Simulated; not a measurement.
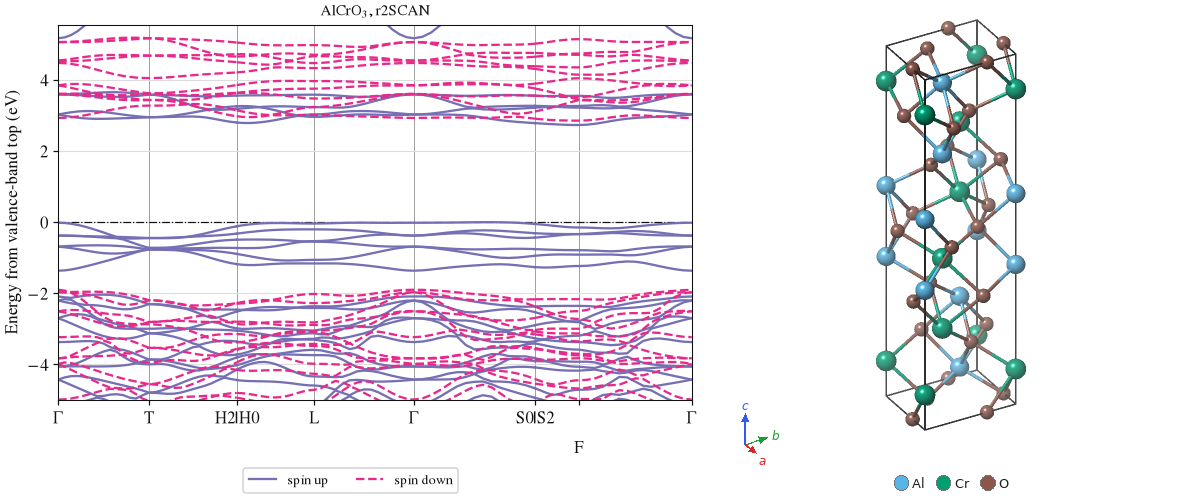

Band structure, beside the structure. Energies are counted from the top of the valence band.

Structure: AlCrO₃, space group R32 (No. 155), 10 atoms in the cell.

Level of theory: DFT r2SCAN, scalar-relativistic, plane waves, PAW, spin-polarised, 6×6×6 k mesh, 500 eV cutoff, Gaussian smearing of 0.02 eV.

Q: Read off the fundamental gap and say whether it is direct.

A: The bands leave a gap. The gap along this path is 2.73 eV and indirect, from the valence-band top between Γ and S0 to the conduction-band bottom at F; the smallest direct gap is 2.83 eV, at S0. The top filled level has spin up and the bottom empty one spin up.

The run may have settled in a state above the lowest, so this need not be the ground state. The structure is an invented one, so it need not be a known or stable phase. The cell is at −6 GPa in this functional.

The r2SCAN single point behind this (10 atoms in its input) needed 58 s of wall time on 4 threads of Intel Xeon 6975P-C (Granite Rapids), with a peak memory of 1.2 GiB. The host was shared, so the time is rough. The program was a development build.
